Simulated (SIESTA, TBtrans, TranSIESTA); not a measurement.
# H2 between adatoms on two Pt(111) faces, 3 x 3 cell (relaxed at zero bias, lead layers held): electron transport, part 2 of 4

The experiment to be met: platinum break junctions in hydrogen at 4.2 K show a sharp histogram peak just below 1 G0, assigned to one H2 molecule in the contact (Measurement of the conductance of a hydrogen molecule (2002), arXiv cond-mat/0208407). A study of how the conductance of H2 between adatoms on two Pt(111) faces, 3 x 3 cell (relaxed at zero bias, lead layers held) changes with the level of theory. The current runs along the third cell vector; the first and last atoms are layers of the leads.

SIESTA 5.4.2, TBtrans 5.4.2 and TranSIESTA 5.4.2; PBE, numerical atomic orbitals (SZP), PseudoDojo norm-conserving files converted to PSML; other levels are named step by step (the session's first sound run).

So far. Step 2 (Relaxation with the leads held): The path lists 3 of the run's 4 geometries; the energy of the last one is missing from the table. From the first geometry to the last the energy changes by -0.288 eV. Step 3 (The electrode): SIESTA lists orbital radii in bohr. The longest on the lead's atoms, 6.39 bohr, is 3.38 Å, so two such orbitals overlap up to 6.77 Å; the nearest atoms of layers two apart are 9.31 Å apart.

## Step 4: Self-consistent junction, 0 V, case PBE, SZP, periodic

This step: PBE, numerical atomic orbitals (SZP), PseudoDojo norm-conserving files converted to PSML; periodic run of the junction (SIESTA 5.4.2).

System of this step: H2 between adatoms on two Pt(111) faces, 3 x 3 cell as built, then relaxed. The cell holds 76 atoms: 74 Pt and 2 H. Cell: a = 8.422 Å, b = 8.422 Å, c = 24.570 Å, α = 90.0°, β = 90.0°, γ = 60.0°. Regions: left electrode layer, 27 atoms (27 Pt); scattering region, 22 atoms (20 Pt and 2 H); right electrode layer, 27 atoms (27 Pt). The structure's axis is c.

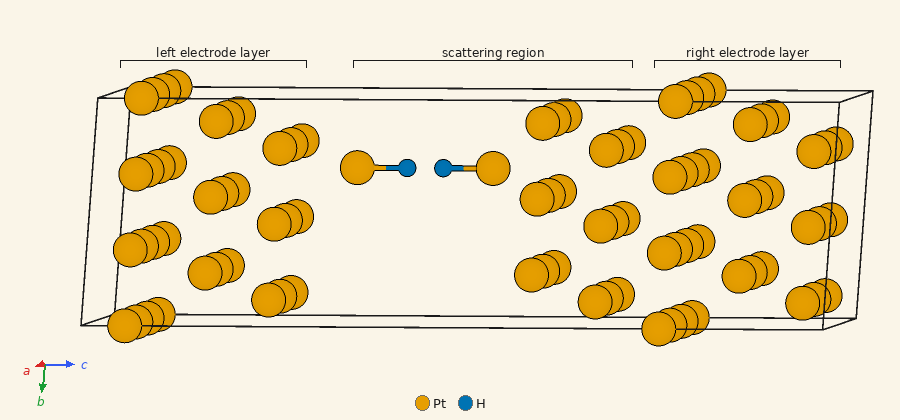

The cell of this step (platinum orange, hydrogen blue). Some periodic images of atoms are drawn too.

The junction runs as a periodic cell, and its Hamiltonian is saved for the transmission.

DEV.fdf reads:

```
SystemLabel DEV
NumberOfAtoms 76
NumberOfSpecies 2
%block ChemicalSpeciesLabel
  1 78 Pt
  2 1 H
%endblock ChemicalSpeciesLabel
LatticeConstant 1.0 Ang
%block LatticeVectors
  8.421642 0.000000 0.000000
  4.210821 7.293356 0.000000
  0.000000 0.000000 24.570309
%endblock LatticeVectors
AtomicCoordinatesFormat Ang
%block AtomicCoordinatesAndAtomicSpecies
  0.000000 0.000000 1.146040 1
  1.403607 2.431119 1.146040 1
  2.807214 4.862237 1.146040 1
  2.807214 0.000000 1.146040 1
  4.210821 2.431119 1.146040 1
  5.614428 4.862237 1.146040 1
  5.614428 0.000000 1.146040 1
  7.018035 2.431119 1.146040 1
  8.421642 4.862237 1.146040 1
  1.403607 0.810373 3.438121 1
  2.807214 3.241491 3.438121 1
  4.210821 5.672610 3.438121 1
  4.210821 0.810373 3.438121 1
  5.614428 3.241491 3.438121 1
  7.018035 5.672610 3.438121 1
  7.018035 0.810373 3.438121 1
  8.421642 3.241491 3.438121 1
  9.825249 5.672610 3.438121 1
  2.807214 1.620746 5.730201 1
  4.210821 4.051864 5.730201 1
  5.614428 6.482983 5.730201 1
  5.614428 1.620746 5.730201 1
  7.018035 4.051864 5.730201 1
  8.421642 6.482983 5.730201 1
  8.421642 1.620746 5.730201 1
  9.825249 4.051864 5.730201 1
  11.228856 6.482983 5.730201 1
  4.210812 2.431114 7.744647 1
  4.210824 2.431121 9.395677 2
  4.210818 2.431117 10.590419 2
  4.210830 2.431124 12.241331 1
  1.403607 0.810373 14.255946 1
  2.807214 3.241491 14.255946 1
  4.210821 5.672610 14.255946 1
  4.210821 0.810373 14.255946 1
  5.614428 3.241491 14.255946 1
  7.018035 5.672610 14.255946 1
  7.018035 0.810373 14.255946 1
  8.421642 3.241491 14.255946 1
  9.825249 5.672610 14.255946 1
  2.807214 1.620746 16.548027 1
  4.210821 4.051864 16.548027 1
  5.614428 6.482983 16.548027 1
  5.614428 1.620746 16.548027 1
  7.018035 4.051864 16.548027 1
  8.421642 6.482983 16.548027 1
  8.421642 1.620746 16.548027 1
  9.825249 4.051864 16.548027 1
  11.228856 6.482983 16.548027 1
  0.000000 0.000000 18.840108 1
  1.403607 2.431119 18.840108 1
  2.807214 4.862237 18.840108 1
  2.807214 0.000000 18.840108 1
  4.210821 2.431119 18.840108 1
  5.614428 4.862237 18.840108 1
  5.614428 0.000000 18.840108 1
  7.018035 2.431119 18.840108 1
  8.421642 4.862237 18.840108 1
  1.403607 0.810373 21.132188 1
  2.807214 3.241491 21.132188 1
  4.210821 5.672610 21.132188 1
  4.210821 0.810373 21.132188 1
  5.614428 3.241491 21.132188 1
  7.018035 5.672610 21.132188 1
  7.018035 0.810373 21.132188 1
  8.421642 3.241491 21.132188 1
  9.825249 5.672610 21.132188 1
  2.807214 1.620746 23.424269 1
  4.210821 4.051864 23.424269 1
  5.614428 6.482983 23.424269 1
  5.614428 1.620746 23.424269 1
  7.018035 4.051864 23.424269 1
  8.421642 6.482983 23.424269 1
  8.421642 1.620746 23.424269 1
  9.825249 4.051864 23.424269 1
  11.228856 6.482983 23.424269 1
%endblock AtomicCoordinatesAndAtomicSpecies
XC.Functional GGA
XC.Authors PBE
PAO.BasisSize SZP
PAO.EnergyShift 0.01 Ry
PAO.SplitNorm 0.15
Mesh.Cutoff 300 Ry
ElectronicTemperature 300 K
Spin non-polarized
MaxSCFIterations 200
SCF.MustConverge true
SCF.DM.Tolerance 0.0001
SCF.H.Tolerance 0.001 eV
SCF.Mixer.Method Pulay
SCF.Mixer.Weight 0.05
SCF.Mixer.History 10
WriteMullikenPop 1
%block kgrid.MonkhorstPack
  4 0 0 0.0
  0 4 0 0.0
  0 0 2 0.0
%endblock kgrid.MonkhorstPack
%block TS.Elecs
  Left
  Right
%endblock TS.Elecs
%block TS.Elec.Left
  HS ELEC.TSHS
  chemical-potential Left
  semi-inf-direction -A3
  electrode-position 1
  bulk false
  Eta 0.0001 eV
  Out-of-core true
  tbt.Out-of-core false
%endblock TS.Elec.Left
%block TS.Elec.Right
  HS ELEC.TSHS
  chemical-potential Right
  semi-inf-direction +A3
  electrode-position end -1
  bulk false
  Eta 0.0001 eV
  Out-of-core true
  tbt.Out-of-core false
%endblock TS.Elec.Right
%block TS.ChemPots
  Left
  Right
%endblock TS.ChemPots
%block TS.ChemPot.Left
  mu V/2
  contour.eq
    begin
      C-Left
      T-Left
    end
%endblock TS.ChemPot.Left
%block TS.Contour.C-Left
  part circle
  from -120.0 eV + V/2 to -10 kT + V/2
  points 40
  method g-legendre
%endblock TS.Contour.C-Left
%block TS.Contour.T-Left
  part tail
  from prev to inf
  points 10
  method g-fermi
%endblock TS.Contour.T-Left
%block TS.ChemPot.Right
  mu -V/2
  contour.eq
    begin
      C-Right
      T-Right
    end
%endblock TS.ChemPot.Right
%block TS.Contour.C-Right
  part circle
  from -120.0 eV - V/2 to -10 kT - V/2
  points 40
  method g-legendre
%endblock TS.Contour.C-Right
%block TS.Contour.T-Right
  part tail
  from prev to inf
  points 10
  method g-fermi
%endblock TS.Contour.T-Right
TS.Elecs.Neglect.Principal true
TS.Contours.Eq.Pole 2.5 eV
%block TS.Contours.nEq
  neq
%endblock TS.Contours.nEq
%block TS.Contour.nEq.neq
  part line
  from -|V|/2 - 5 kT to |V|/2 + 5 kT
  delta 0.02 eV
  method mid-rule
%endblock TS.Contour.nEq.neq
SaveElectrostaticPotential true
DM.UseSaveDM true
SolutionMethod diagon
TS.HS.Save true
```

Command:

```sh
> OMP_NUM_THREADS=1 mpirun -n 8 siesta DEV.fdf > periodic.scf0.out
```

Output:

```text
[set-up: chosen lines alone; mixer, timer, moment and ruler lines and repeats of a warning are left out throughout]
                           *  WELCOME TO SIESTA  *
reinit: Reading from file DEV.fdf
reinit: System Label: DEV
Semicore shell(s) with  8 electrons included in the valence for Pt
# WARNING: This information might be incomplete!
siesta: System type = bulk
initatomlists: Number of atoms, orbitals, and projectors:     76   970  2378
redata: Spin configuration                          = none
redata: Mesh Cutoff                                 =   300.0000 Ry
redata: Max. number of SCF Iter                     =      200
Total number of electrons:  1334.000000
siesta: k-grid: Number of k-points = 23
Attempting to read DM from file... Failed...
InitMesh: MESH = 80 x 80 x 256 = 1638400
InitMesh: Mesh cutoff (required, used) =   300.000   300.027 Ry
[...]
iscf     Eharris(eV)        E_KS(eV)     FreeEng(eV)     dDmax    Ef(eV) dHmax(eV)
   scf:    1  -260769.959944  -262165.153145  -262165.423260  0.682994  0.329320 74.916838
   scf:    2  -232940.248518  -254252.893237  -254253.016755  1.469642 -0.086671252.610927
   scf:    3  -262318.912560  -262780.163751  -262780.477943  1.308200 -0.301272 17.868704
   scf:    4  -262132.693266  -262605.666822  -262605.971689  0.381122 -1.344052 37.481598
   scf:    5  -261461.912597  -262130.553067  -262130.768167  0.952290 -1.525731 80.391287
   scf:    6  -262115.690955  -262133.964993  -262134.183537  0.106627 -1.649073 95.177935
   scf:    7  -262327.617683  -262250.969038  -262251.196952  0.060858 -1.765718101.322152
   scf:    8  -262448.981738  -262373.139691  -262373.364137  0.090493 -1.816953 99.643970
   scf:    9  -262868.637245  -262864.376281  -262864.708781  1.367960 -2.337444  9.378127
   scf:   10  -262858.332874  -262865.677899  -262866.023055  0.057893 -2.380666  8.967746
   scf:   11  -262560.734571  -262757.642069  -262757.951977  0.407270 -2.498320 37.740293
   scf:   12  -262894.827996  -262841.639485  -262841.941133  0.376846 -2.957912 13.351326
   scf:   13  -262868.070235  -262855.911366  -262856.224301  0.025898 -2.941704 13.477564
   scf:   14  -262889.325026  -262883.116037  -262883.463136  0.106526 -2.905011  3.486002
   scf:   15  -262881.404595  -262883.982451  -262884.330421  0.023497 -2.920987  2.682708
   scf:   16  -262883.569887  -262884.598361  -262884.949622  0.012945 -2.943029  1.370189
   scf:   17  -262884.718115  -262884.766603  -262885.119015  0.005498 -2.937325  1.095058
   scf:   18  -262884.828487  -262884.818014  -262885.169790  0.005453 -2.927329  0.612077
   scf:   19  -262884.822610  -262884.825561  -262885.177116  0.003801 -2.923520  0.533691
   scf:   20  -262884.844221  -262884.836438  -262885.187757  0.002489 -2.923389  0.388644
   scf:   21  -262884.848257  -262884.845225  -262885.196438  0.005099 -2.929593  0.087753
   scf:   22  -262884.845684  -262884.845860  -262885.197373  0.002375 -2.932184  0.043590
   scf:   23  -262884.846269  -262884.846121  -262885.197759  0.000992 -2.931558  0.037123
   scf:   24  -262884.846252  -262884.846196  -262885.197955  0.000662 -2.931185  0.024216
   scf:   25  -262884.846226  -262884.846220  -262885.198123  0.000630 -2.930570  0.015695
   scf:   26  -262884.846110  -262884.846170  -262885.198225  0.000541 -2.930097  0.011673
   scf:   27  -262884.846018  -262884.846095  -262885.198268  0.000257 -2.930165  0.007793
   scf:   28  -262884.845984  -262884.846044  -262885.198281  0.000166 -2.930122  0.009912
   scf:   29  -262884.845863  -262884.845958  -262885.198304  0.000292 -2.930013  0.002075
   scf:   30  -262884.845951  -262884.845955  -262885.198305  0.000030 -2.930065  0.001703
   scf:   31  -262884.845932  -262884.845944  -262885.198307  0.000023 -2.930077  0.001353
   scf:   32  -262884.845951  -262884.845947  -262885.198308  0.000041 -2.930179  0.000914
SCF Convergence by DM+H criterion
max |DM_out - DM_in|         :     0.0000414328
max |H_out - H_in|      (eV) :     0.0009138433
SCF cycle converged after 32 iterations
[...]
siesta: E_KS(eV) =          -262884.8459
[...]
Max    0.970407    constrained
[...]
siesta: Final energy (eV):
siesta:  Band Struct. =  -44229.666300
siesta:       Kinetic =   74789.570298
siesta:       Hartree =  324725.679262
siesta:         Edftu =       0.000000
siesta:       Eso     =       0.000000
siesta:    Ext. field =       0.000000
siesta:         Exch. =  -44891.008367
siesta:         Corr. =   -2895.153207
siesta:     Bulk bias =       0.000000
siesta:   Exch.-corr. =  -47786.161574
siesta:  Ion-electron = -734231.799555
siesta:       Ion-ion =  119617.865621
siesta:       Ekinion =       0.000000
siesta: D3 dispersion =       0.000000
siesta:         Total = -262884.845947
siesta:         Fermi =      -2.930179
[...]
WARNING: BASIS_ENTHALPY and BASIS_HARRIS_ENTHALPY files are deprecated. They will be removed in future releases.
[...]
dhscf: Vacuum level (max, mean) =    2.332763    2.298348 eV
[...]
Job completed
Job completed
```

Elapsed: 18 min, on 8 MPI ranks of Arm Neoverse N1, shared host; peak memory 2 GiB.

Numbers from this step:

* free energy: -262885.1983 eV
* Fermi energy: -2.930 eV
* orbitals: 970

This run is periodic; the leads' self-energies come in only at the next step. The largest force on an atom between the electrode layers is 0.98 eV/Å; atoms there that the relaxation held count too.

## Step 5: T(E) at 0 V, case PBE, SZP, periodic

This step: PBE, numerical atomic orbitals (SZP), PseudoDojo norm-conserving files converted to PSML; Hamiltonian of the periodic cell between leads' self-energies (TBtrans 5.4.2).

T(E) comes from the Green function of the saved Hamiltonian with both leads attached, energy by energy.

TBT.fdf reads:

```
TS.Voltage 0 eV
TBT.HS DEV.TSHS
%block TBT.k
  4 0 0 0.0
  0 4 0 0.0
  0 0 1 0.0
%endblock TBT.k
%block TBT.Contour.line
  from -1.02 eV to 1.02 eV
  delta 0.04 eV
  method mid-rule
%endblock TBT.Contour.line
TBT.T.Bulk true
TBT.DOS.Gf true
TBT.T.Eig 5
TBT.Elecs.Eta 0.0001 eV
%include DEV.fdf
```

Command:

```sh
> OMP_NUM_THREADS=1 mpirun -n 8 tbtrans TBT.fdf > periodic.tbt0.out
```

Output:

```text
[set-up: chosen lines alone; mixer, timer, moment and ruler lines and repeats of a warning are left out throughout]
                           *  WELCOME TO TBtrans  *
reinit: Reading from file TBT.fdf
reinit: System Label: DEV
tbt: Number of transport k-points = 10
tbt: Electronic temperature (reference)             =  300.0000 K
tbt: No applied bias
tbt:           >> Electrodes <<
tbt: >> Left
tbt:   Chemical shift                               =    0.000000 eV
tbt:   Electronic temperature                       =  300.000000 K
tbt:   Electrode self-energy imaginary Eta          =  0.1000E-03 eV
tbt: >> Right
tbt:   Chemical shift                               =    0.000000 eV
tbt:   Electronic temperature                       =  300.000000 K
tbt:   Electrode self-energy imaginary Eta          =  0.1000E-03 eV
ts:              >> TBtrans contour <<
 Left principal cell is perfect!
 Right principal cell is perfect!
Region (22): [A]-device
  [ 28 -- 49 ]
  [ 1 -- 27 ]
  [ 28 -- 31 ]
  [ 50 -- 76 ]
  [ 31 -- 49 ]
Region (2): [TRI] device region
tbt: [memory] sum of electrode and sparse: 32.559 MB
tbt: Estimated file size of DEV.TBT.nc: 1.914 MB
[...]
Currents (ensure entire Fermi function window):
Left -> Right, V [V] / I [A]:  0.00000     V /  0.00000     A
Left -> Right, V [V] / P [W]:  0.00000     V /  0.00000     W
```

Run time: 8.2 min. Hardware: 8 MPI ranks; peak memory 0.84 GiB.

This step gave:

```
transmission at the Fermi level : 0.9044
open channels of the lead       : 16.23
conductance                     : 0.9011 G₀
```

One spin. The transmission by energy, zero at the Fermi level:

```
energy (eV)  transmission
     -1.000         0.428
     -0.840         0.390
     -0.760         0.696
     -0.680         0.576
     -0.520         0.681
     -0.400         0.818
     -0.280         0.999
     -0.240         0.994
     -0.080         0.888
      0.000         0.904
      0.080         0.893
      0.240         0.931
      0.400         0.947
      0.520         0.951
      0.680         0.978
      0.840         0.891
      1.000         0.849
```

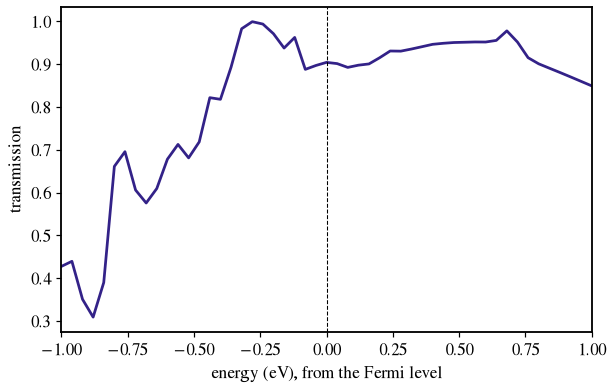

Transmission, plotted against energy.

At the mean Fermi level; k in fractions of b1, b2. Transmission by k:

```
   k1         k2  weight       t
-0.25  -8.54e-18   0.125  0.9002
    0          0  0.0625  0.4714
  0.5   1.71e-17  0.0625   1.003
-0.25       0.25   0.125  0.9317
    0       0.25   0.125  0.9002
 0.25       0.25   0.125  0.9001
  0.5       0.25   0.125  0.9316
-0.25        0.5   0.125  0.9316
    0        0.5  0.0625   1.003
  0.5        0.5  0.0625   1.003
```

One spin. Open channels of the lead against energy, zero at the Fermi level:

```
energy (eV)  open channels of the lead
     -1.000                       16.9
     -0.920                       16.5
     -0.800                       14.6
     -0.720                       13.9
     -0.600                       14.6
     -0.520                       13.9
     -0.400                       16.1
     -0.320                       17.2
     -0.200                       17.2
     -0.120                       18.7
      0.000                       16.2
      0.120                       11.8
      0.200                       11.8
      0.320                       7.31
      0.400                       8.05
      0.480                       6.93
      0.600                       6.93
      0.720                       6.19
      0.800                       5.81
      0.880                       5.81
      1.000                       5.81
```

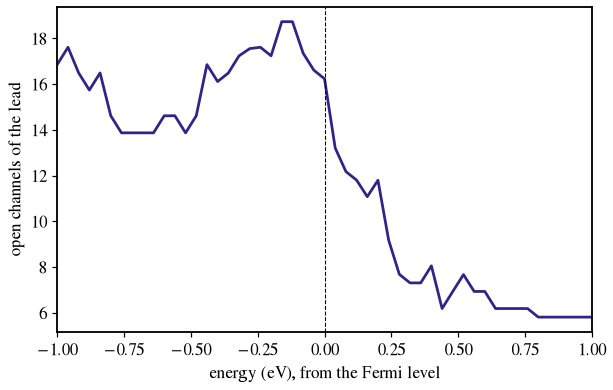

Open channels of the lead against energy.

Table of eigenchannel transmission by energy, zero at the Fermi level:

```
energy (eV)  channel 1  channel 2  channel 3
     -1.000      0.410     0.0151    0.00281
     -0.920      0.333     0.0139    0.00368
     -0.800      0.654    0.00584    0.00124
     -0.720      0.592     0.0117    0.00223
     -0.600      0.650     0.0219    0.00589
     -0.520      0.654     0.0235    0.00354
     -0.400      0.787     0.0232    0.00749
     -0.320      0.969    0.00946    0.00436
     -0.200      0.959    0.00900    0.00374
     -0.120      0.949    0.00825    0.00515
      0.000      0.880     0.0159    0.00800
      0.120      0.874     0.0163    0.00783
      0.200      0.889     0.0184    0.00734
      0.320      0.927    0.00697    0.00193
      0.400      0.941    0.00417    0.00111
      0.480      0.948    0.00187     7.1e-4
      0.600      0.950    0.00125     6.6e-4
      0.720      0.950     8.0e-4     6.1e-4
      0.800      0.900     6.6e-4     5.6e-4
      0.880      0.880     6.4e-4     5.1e-4
      1.000      0.848     6.4e-4     4.8e-4
```

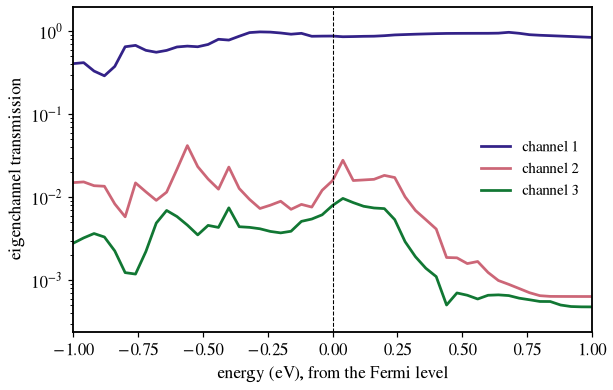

Eigenchannel transmission, plotted against energy.

The conductance is 0.901 G0. The largest eigenchannels at the Fermi level pass 0.88 and 0.016 (means over the transverse mesh). By hand: With G0 = 2e²/h = 77.48 µS, G = 0.901 × 77.48 µS = 69.8 µS, a resistance of 14.3 kΩ a cell.

## Step 6: The junction at zero bias, case basis SZ

This step: PBE, numerical atomic orbitals (SZ), PseudoDojo norm-conserving files converted to PSML; periodic run of the junction (SIESTA 5.4.2).

Changed here: basis SZ. A smaller basis is cheaper as a rule and a larger one more complete; the conductance shows what that is worth. The electrode was run again at this level first.

Edit DEV.fdf of step 4 so:

```diff
@@ -94,3 +94,3 @@
 XC.Authors PBE
-PAO.BasisSize SZP
+PAO.BasisSize SZ
 PAO.EnergyShift 0.01 Ry
```

Command:

```sh
> OMP_NUM_THREADS=1 mpirun -n 8 siesta DEV.fdf > sz.scf0.out
```

Output:

```text
[...]
initatomlists: Number of atoms, orbitals, and projectors:     76   742  2378
siesta: k-grid: Number of k-points = 23
Attempting to read DM from file... Failed...
InitMesh: MESH = 80 x 80 x 256 = 1638400
[...]
iscf     Eharris(eV)        E_KS(eV)     FreeEng(eV)     dDmax    Ef(eV) dHmax(eV)
[...]
scf:   29  -262633.223627  -262633.223605  -262633.546873  0.000205 -0.423337  0.002301
   scf:   30  -262633.223603  -262633.223604  -262633.546873  0.000017 -0.423362  0.002092
   scf:   31  -262633.223598  -262633.223601  -262633.546874  0.000024 -0.423344  0.001448
   scf:   32  -262633.223588  -262633.223595  -262633.546874  0.000037 -0.423314  0.000784
[...]
SCF Convergence by DM+H criterion
max |DM_out - DM_in|         :     0.0000372325
max |H_out - H_in|      (eV) :     0.0007839068
SCF cycle converged after 32 iterations
siesta:         Total = -262633.223595
siesta:         Fermi =      -0.423314
dhscf: Vacuum level (max, mean) =    1.868410    1.629590 eV
Job completed
```

It took 9.3 min on 8 MPI ranks; peak memory 1.7 GiB.

## Step 7: T(E) at 0 V, case basis SZ

This step: PBE, numerical atomic orbitals (SZ), PseudoDojo norm-conserving files converted to PSML; Hamiltonian of the periodic cell between leads' self-energies (TBtrans 5.4.2).

TBT.fdf is that of step 5.

Command:

```sh
> OMP_NUM_THREADS=1 mpirun -n 8 tbtrans TBT.fdf > sz.tbt0.out
```

Output:

```text
[set-up: chosen lines alone; mixer, timer, moment and ruler lines and repeats of a warning are left out throughout]
                           *  WELCOME TO TBtrans  *
reinit: Reading from file TBT.fdf
reinit: System Label: DEV
tbt: Number of transport k-points = 10
tbt: Electronic temperature (reference)             =  300.0000 K
tbt: No applied bias
tbt:           >> Electrodes <<
tbt: >> Left
tbt:   Chemical shift                               =    0.000000 eV
tbt:   Electronic temperature                       =  300.000000 K
[...]
tbt:   Electronic temperature                       =  300.000000 K
tbt:   Electrode self-energy imaginary Eta          =  0.1000E-03 eV
ts:              >> TBtrans contour <<
 Left principal cell is perfect!
 Right principal cell is perfect!
Region (22): [A]-device
  [ 28 -- 49 ]
  [ 1 -- 27 ]
  [ 28 -- 31 ]
  [ 50 -- 76 ]
  [ 31 -- 49 ]
Region (2): [TRI] device region
tbt: [memory] sum of electrode and sparse: 16.442 MB
tbt: Estimated file size of DEV.TBT.nc: 1.469 MB
[...]
Currents (ensure entire Fermi function window):
Left -> Right, V [V] / I [A]:  0.00000     V /  0.00000     A
Left -> Right, V [V] / P [W]:  0.00000     V /  0.00000     W
```

The job ended after 3.8 min (8 MPI ranks; peak memory 0.58 GiB).

One spin. Table of transmission by energy, zero at the Fermi level:

```
energy (eV)  transmission
     -1.000         0.766
     -0.880         0.852
     -0.760         0.917
     -0.680         0.967
     -0.640         0.918
     -0.560         0.982
     -0.520         0.943
     -0.400         0.980
     -0.360         0.998
     -0.280         0.995
     -0.160         0.981
     -0.040         0.963
      0.000         0.974
      0.040         0.971
      0.120         0.995
      0.160         0.992
      0.280         0.934
      0.400         0.881
      0.520         0.801
      0.640         0.756
      0.760         0.749
      0.880         0.771
      1.000         0.764
```

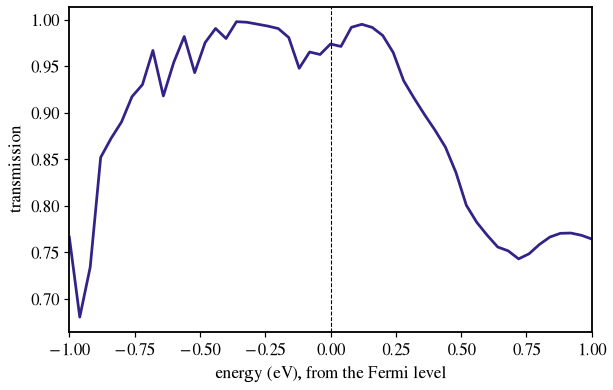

Transmission against energy.

The conductance is 0.971 G0, 7.8 % over that of the case PBE, SZP, periodic. At the Fermi level one eigenchannel carries it, with T = 0.97 (means over the transverse mesh).

(Part 2 of 4 ends here.)

[Logs are printed without paths, hosts, clocks, repeated set-up lines and the standing remarks that a program may print on its own settings, such as how far it seeks lower states.]

[Hosts, paths, dates, database ids (printed as entryN), source tags and the programs' standing remarks are cut or masked in the printed files.]

[The hand estimate by Mott's formula is printed only where it lies within 25 % of the full integral.]
